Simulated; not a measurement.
# CrPbO4 (Crocoite): band gap by G0W0 on HSE06

Aim: the quasiparticle gap of CrPbO4 (Crocoite), starting from HSE06.

Main program and level: unnamed code; HSE06, then G0W0 on it, plane waves, PAW.

**Experimental background.**

- Gap 2.3 eV: direct optical gap from absorption edge; optical absorption; bulk crystal (20 micrometre platelet cleaved from natural crystal, 0.06 % Fe) (“Tuning the band gap of PbCrO4 through high-pressure: Evidence of wide-to-narrow semiconductor transitions”, 2014, arxiv:1402.2139).

Report form: the programs' logs are mostly left out.

In doubt: masses and optical values from hybrid runs of this build are listed as unsure (step 3), which bears on the screening that GW takes from such a start.

## Step 1: The structure

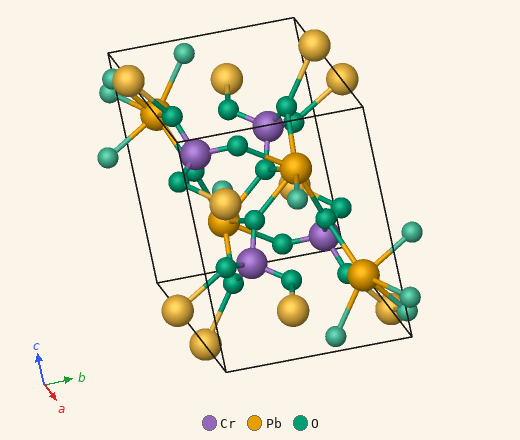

The cell as given, slightly off an axis (chromium purple, lead orange, oxygen teal). Some periodic images of atoms are drawn too.

Geometry: measured cell, ions relaxed with LDA. The runs that relaxed it are not among those shown. Spin-orbit coupling is left out unless a step names it. The default PAW set here is soft_2. Its files were made with PBE.

## Step 2: HSE06 levels on the mesh and at listed points

HSE06 mixes in a quarter of exact exchange at short range.

This step: DFT, HSE06, plane waves, PAW.

input.yaml

```yaml
crystal:
  lattice:
    - [6.79, 0.0, 0.0]
    - [0.0, 7.43, 0.0]
    - [-5.2586571924, 0.0, 6.9533725059]
  atoms:
    - { symbol: Cr, position: [0.6827455781, 0.1648256637, 0.7987421291] }
    - { symbol: Cr, position: [0.3172544219, 0.6648256637, 0.7012578709] }
    - { symbol: Cr, position: [0.3172544219, 0.8351743363, 0.2012578709] }
    - { symbol: Cr, position: [0.6827455781, 0.3351743363, 0.2987421291] }
    - { symbol: Pb, position: [0.1871410961, 0.1341125341, 0.7842370291] }
    - { symbol: Pb, position: [0.8128589039, 0.6341125341, 0.7157629709] }
    - { symbol: Pb, position: [0.8128589039, 0.8658874659, 0.2157629709] }
    - { symbol: Pb, position: [0.1871410961, 0.3658874659, 0.2842370291] }
    - { symbol: O, position: [0.6494316439, 0.0945511798, 0.9623487129] }
    - { symbol: O, position: [0.3505683561, 0.5945511798, 0.5376512871] }
    - { symbol: O, position: [0.3505683561, 0.9054488202, 0.0376512871] }
    - { symbol: O, position: [0.6494316439, 0.4054488202, 0.4623487129] }
    - { symbol: O, position: [0.8549356126, 0.3467126587, 0.8754310506] }
    - { symbol: O, position: [0.1450643874, 0.8467126587, 0.6245689494] }
    - { symbol: O, position: [0.1450643874, 0.6532873413, 0.1245689494] }
    - { symbol: O, position: [0.8549356126, 0.1532873413, 0.3754310506] }
    - { symbol: O, position: [0.1828208078, 0.5129152685, 0.7454805302] }
    - { symbol: O, position: [0.8171791922, 1.0129152685, 0.7545194698] }
    - { symbol: O, position: [0.8171791922, 0.4870847315, 0.2545194698] }
    - { symbol: O, position: [0.1828208078, -0.0129152685, 0.2454805302] }
    - { symbol: O, position: [0.4038137271, 0.2105375638, 0.6106746281] }
    - { symbol: O, position: [0.5961862729, 0.7105375638, 0.8893253719] }
    - { symbol: O, position: [0.5961862729, 0.7894624362, 0.3893253719] }
    - { symbol: O, position: [0.4038137271, 0.2894624362, 0.1106746281] }
kpoints:
  mp_grid: { grid: [4, 2, 2] }
  band_path:
    path:
      - [0.0, 0.0, 0.0]
      - [0.0, 0.5, 0.0]
      - [0.0, 0.5, 0.5]
      - [0.0, 0.0, 0.5]
      - [-0.5, 0.0, 0.5]
      - [-0.5, 0.5, 0.5]
      - [-0.5, 0.5, 0.0]
      - [-0.5, 0.0, 0.0]
      - [-0.5, 0.0, 0.25]
    npoints: 1
hamiltonian:
  xc: hse06
scf:
  occupations: { method: fixed }
  n_extra_bands: 12
output:
  eigenvalues: true
```

Run with:

```bash
$ dft run input.yaml --threads 24 --pin off --max-ram 82944MiB --backend cuda --events-out ev --progress --plain --runs-dir out --devices 1 --max-vram 78GiB
```

The job ended after 25 s (1 × NVIDIA GB200 (shared by 2 runs) with 24 threads of Arm Neoverse V2, shared host; peak memory 2.7 GiB; 4.1 min of CPU time).

This step gave:

- gap: 2.758 eV
- valence top at: k = (-0.500, 0.000, 0.250)
- conduction bottom at: Y_2
- least direct gap: 2.845 eV
- exact-exchange fraction: 0.25

Over mesh and listed points the gap is 2.758 eV, from k = (-0.500, 0.000, 0.250) to k = (-0.500, 0.000, 0.000). The least direct gap found is 2.845 eV, at k = (-0.500, 0.000, 0.000). On the 4×2×2 mesh alone the same run gives 2.824 eV, so that mesh misses an edge of HSE06: 2.824 − 2.758 = +0.066 eV.

## Step 3: One-shot GW

G0W0 replaces the xc potential by a self-energy built once from the orbitals of the start. Levels are corrected in the window of bands that the input names, at points of the mesh.

This step: G0W0 on HSE06, plane waves, PAW.

Edit input.yaml of step 2 so:

```diff
@@ -31,15 +31,3 @@
 kpoints:
-  mp_grid: { grid: [4, 2, 2] }
-  band_path:
-    path:
-      - [0.0, 0.0, 0.0]
-      - [0.0, 0.5, 0.0]
-      - [0.0, 0.5, 0.5]
-      - [0.0, 0.0, 0.5]
-      - [-0.5, 0.0, 0.5]
-      - [-0.5, 0.5, 0.5]
-      - [-0.5, 0.5, 0.0]
-      - [-0.5, 0.0, 0.0]
-      - [-0.5, 0.0, 0.25]
-    npoints: 1
+  mp_grid: { grid: [2, 2, 2] }
 hamiltonian:
@@ -48,4 +36,7 @@
   occupations: { method: fixed }
-  n_extra_bands: 12
-output:
-  eigenvalues: true
+gw:
+  n_empty_bands: 427
+  ecut_chi: 66
+  qp_bands: [v4, c4]
+  qp_kpoints: band_edges
+  screening: { model: contour_deformation }
```

The job ended after 39 s (1 × NVIDIA GB200 (shared by 2 runs) with 24 threads; peak memory 3.1 GiB).

This step gave:

| Quantity | Value |
| --- | --- |
| bands summed | 531 |
| RPA ε∞ on this mesh (eigenvalues) | 3.662, 3.870, 4.712 |
| plane waves in the screening matrix | 431 |
| q-points in the mesh | 8 |
| G0W0 gap over the corrected points | 3.843 eV |
| k of the valence top | -0.5, 0, -0.5 |
| k of the conduction bottom | -0.5, 0, 0 |
| starting gap on the mesh | 2.832 eV |
| Z at the valence top | 0.7848 |
| Z at the conduction bottom | 0.7648 |
| least direct G0W0 gap over the corrected points | 3.911 eV |

Over all 8 irreducible mesh points the G0W0 gap is 3.843 eV, from k = (-0.500, 0.000, -0.500) to k = (-0.500, 0.000, 0.000). The HSE06 gap of this run on the mesh is 2.832 eV. The two states that bound the G0W0 gap lie that far apart at the start, so the correction of the gap is 3.843 − 2.832 = +1.011 eV. The start of this run differs from the step before in mesh (4×2×2 and 2×2×2).

Labels follow the order of the start: v1 is the top filled band, c1 the lowest empty one; levels that stay degenerate share a row, the window can cut a multiplet, doubted levels are not marked in this list, bands outside the window were not corrected, and the list may be a part of the corrected levels. Levels before and after the correction, in eV, zero at the valence-band top of each column:

```csv
,conduction bottom,valence top
HSE06,2.83,0.00
G0W0,3.84,0.00
```

```csv
,level,occupation,energy (eV)
HSE06,(-0.5 0 0) v3,2,-0.721
HSE06,(-0.5 0 0) v2,2,-0.441
HSE06,(-0.5 0 0) v1,2,-0.021
HSE06,(-0.5 0 0) c1,0,2.832
HSE06,(-0.5 0 0) c2,0,3.353
HSE06,(-0.5 0 0) c3,0,3.387
HSE06,(-0.5 0 -0.5) v3,2,-0.886
HSE06,(-0.5 0 -0.5) v2-v1,2,0.000
HSE06,(-0.5 0 -0.5) c1-c2,0,3.118
HSE06,(-0.5 0 -0.5) c3,0,3.469
G0W0,(-0.5 0 0) v3,2,-0.719
G0W0,(-0.5 0 0) v2,2,-0.343
G0W0,(-0.5 0 0) v1,2,-0.068
G0W0,(-0.5 0 0) c1,0,3.843
G0W0,(-0.5 0 0) c2,0,4.399
G0W0,(-0.5 0 0) c3,0,4.470
G0W0,(-0.5 0 -0.5) v3,2,-0.774
G0W0,(-0.5 0 -0.5) v2-v1,2,0.000
G0W0,(-0.5 0 -0.5) c1-c2,0,4.159
G0W0,(-0.5 0 -0.5) c3,0,4.524
```

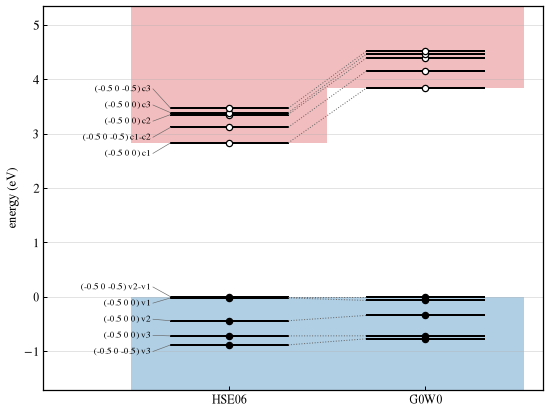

Levels before and after the correction. Shaded: valence and conduction bands. Filled marks are occupied levels, open marks empty ones.

The parts of the quasiparticle energy for the two states that bound the G0W0 gap, in eV on the run's own scale (QP = start + Σx + Σc − Vxc, with Σc at the quasiparticle energy):

```csv
edge,k,band,start,Σx,Σc,Vxc,Z,QP
valence top,"(-0.500, 0.000, -0.500)",103,5.195,−23.562,2.678,−21.182,0.785,5.493
conduction bottom,"(-0.500, 0.000, 0.000)",105,8.027,−17.298,−4.541,−23.149,0.765,9.336
```

For a hybrid start, Vxc holds its share of exact exchange.

## Step 4: The runs together

Each gap is the least one over the points named; times are wall times on shared hosts, not benchmarks. A G0W0 time includes the run's own self-consistent start. Runs with listed points see these and the mesh alone, so an edge that moves elsewhere is missed.

```csv
level,mesh,"files, cutoff","bands summed, screening",points,gap (eV),valence top,conduction bottom,least direct gap (eV),time
HSE06,4×2×2,"soft_2 PAW, 420 eV",-,mesh and listed points,2.758,"(-0.500, 0.000, 0.250)","(-0.500, 0.000, 0.000)",2.845,25 s
G0W0@HSE06,2×2×2,"soft_2 PAW, 420 eV","531, 66 eV",all 8 irreducible mesh points,3.843,"(-0.500, 0.000, -0.500)","(-0.500, 0.000, 0.000)",3.911,39 s
```

Computed less measured, in eV, for the reports listed at the start; nothing is added to the computed values:

```csv
row,computed (eV),2.3 eV (2014)
"HSE06, gap",2.758,+0.458
"G0W0@HSE06, gap",3.843,+1.543
"G0W0@HSE06, least direct gap",3.911,+1.611
```

## Step 5: Outcome

| Property | Result |
| --- | --- |
| HSE06 gap over mesh and listed points | 2.758 eV, from k = (-0.500, 0.000, 0.250) to k = (-0.500, 0.000, 0.000) |
| G0W0@HSE06 gap over all 8 irreducible mesh points | 3.843 eV, from k = (-0.500, 0.000, -0.500) to k = (-0.500, 0.000, 0.000) |
| GW settings | 2×2×2 mesh, 427 empty bands, screening to 66 eV |
| known limits | finite bands, screening cutoff and k mesh; no spin-orbit coupling in G0W0; no spin polarisation |

In words: Over all 8 irreducible mesh points the G0W0 gap is 3.843 eV, from k = (-0.500, 0.000, -0.500) to k = (-0.500, 0.000, 0.000). The HSE06 gap of this run on the mesh is 2.832 eV. The two states that bound the G0W0 gap lie that far apart at the start, so the correction of the gap is 3.843 − 2.832 = +1.011 eV. The valence state moves by 5.493 − 5.195 = +0.298 eV and the conduction state by 9.336 − 8.027 = +1.309 eV, on the run's own scale; how far single levels stand from their limit in bands is not shown. Over mesh and listed points, HSE06 puts the valence top at k = (-0.500, 0.000, 0.250), where no G0W0 correction was computed. The G0W0 gap over the whole zone is therefore not known from this run; at its settings it can only be equal to or under the 3.843 eV found, and no correction is carried over from another point. For the start itself the gap is 2.758 eV over mesh and listed points and 2.832 eV on the mesh of the G0W0 run, in runs that differ in mesh (4×2×2 and 2×2×2). No second run with other bands and screening cutoff is shown, so the distance to the basis limit is not known. On another start, G0W0@LDA runs of this series (2×2×2 mesh, soft_2 PAW; not shown as steps) give 3.840 eV with 255 bands and 33 eV, 3.560 eV with 531 bands and 66 eV and 3.471 eV with 1022 bands and 110 eV. The program doubts an edge level of G0W0@LDA with 531 bands (2×2×2, soft_2 PAW). G0W0 on other starts in this series, not shown as steps and not all at these settings: 3.560 eV on LDA (2×2×2, soft_2 PAW, 531 bands, 66 eV) and 3.579 eV on r2SCAN (2×2×2, soft_2 PAW, 531 bands, 66 eV). The program doubts an edge level of G0W0@LDA with 531 bands (2×2×2, soft_2 PAW). Two runs of this series at another level, not shown as steps, test spin-orbit coupling. LDA+SOC against LDA: 1.677 − 1.750 = −0.073 eV, with the same mesh, set of files (read in its fully relativistic form for the spin-orbit run) and cutoff, and both edges at the same k points. The spin-orbit run sees mesh and listed points alone, so its gap is an upper bound: the coupling can move an edge off these points, and the change over the zone, its sign included where it is small, is not known. What spin-orbit coupling does to the G0W0 levels was not computed, so no sum with the G0W0 gap is formed. Against experiment, G0W0@HSE06 at 3.843 eV lies +1.543 eV from 2.3 eV (2014). The differences hold parts that these runs do not separate: finite bands, cutoffs and mesh, points of the zone that were not corrected, the start of G0W0, spin-orbit coupling missing from it, static nuclei, no electron-hole attraction, and what each experiment reads as the gap. How much each gives is not known from the steps shown. The G0W0 runs are scalar-relativistic. The runs have no spin polarisation, and the cell holds Cr; whether a magnetic state lies lower is not shown here. Where d states form a band edge, one-shot GW is known to depend on its start; the orbital character of the edges was not analysed here. No pair of G0W0 runs that differ in the mesh alone is shown (2×2×2 is a supercell whose nearest images lie 14 Å apart), so the error from the mesh is not known here. G0W0 is shown with one set of atomic data (soft_2 PAW), so the error from the files is not known here.

[Paths, hosts, dates, memory and timing lines, banners, echoed tables and standing remarks are left out of the program output.]

[Logs are printed without paths, hosts, clocks, repeated set-up lines and the standing remarks that a program may print on its own settings, such as how far it seeks lower states.]

[Runs of the session that timed out or met a known fault of the program may be left out.]

[Cells called generated may have been cut or substituted from an entry of the Crystallography Open Database or the Materials Project.]

[Hosts, paths, dates, database ids (printed as entryN), source tags and the programs' standing remarks are cut or masked in the printed files.]

[Where an RPA ε∞ is given, it is that of the G0W0 mesh and is not shown converged in it. Names of k-points follow the symmetry that the program found, which can be lower than the space group named. Band edges on a path are those of the sampled points; other points can move an edge, and change direct to indirect where valleys lie close.]

[Hybrid gaps are those of their k-mesh and are not shown converged in it.]
